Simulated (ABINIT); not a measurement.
# Electron bands of BaH₂

BaH₂, hexagonal, space group P6₃/mmc (No. 194), with a = 4.462 Å and c = 6.055 Å. The plot shows bands calculated in ABINIT with the PBEsol functional (a plane-wave cutoff of 871 eV). Dots are the computed points. Zero is the top of the valence band.

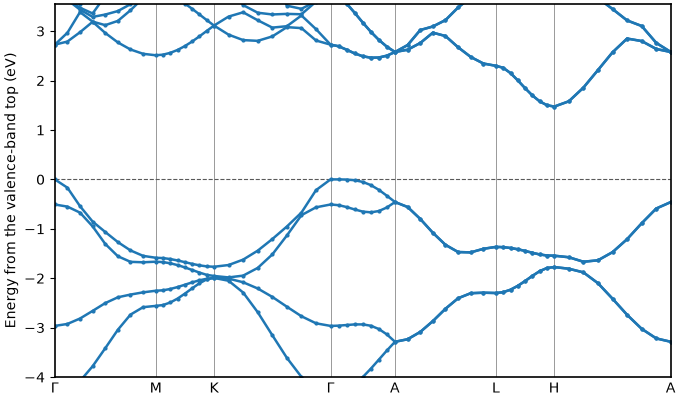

Along this path the valence-band top lies at Γ and the conduction-band bottom at H. That makes an indirect gap of 1.47 eV. Vertical transitions start at 2.54 eV, between Γ and A (about 50 % of the way from Γ). PBEsol as a rule gives too small a gap, so the measured one is probably larger. Spin–orbit coupling isn't included.

| point | highest filled (eV) | lowest empty (eV) | difference (eV) |
| --- | --- | --- | --- |
| Γ | 0.00 | 2.73 | 2.73 |
| M | −1.59 | 2.51 | 4.10 |
| K | −1.77 | 3.11 | 4.88 |
| A | −0.46 | 2.58 | 3.04 |
| L | −1.37 | 2.30 | 3.66 |
| H | −1.54 | 1.47 | 3.02 |

Wall times in the study that this comes from, which may hold more runs than are used here (ABINIT, PBEsol, BaH2, 6 atoms, cutoff 32 Ha), all on 8 MPI ranks of AMD EPYC 9R45 (Zen 5), shared host:

| run | k-mesh | wall time |
| --- | --- | --- |
| SCF | 6×6×4 | 7.6 s |
| bands | – | 11 s |

Each time is that of one step. Some steps read the files of earlier runs, which need not all be listed here.
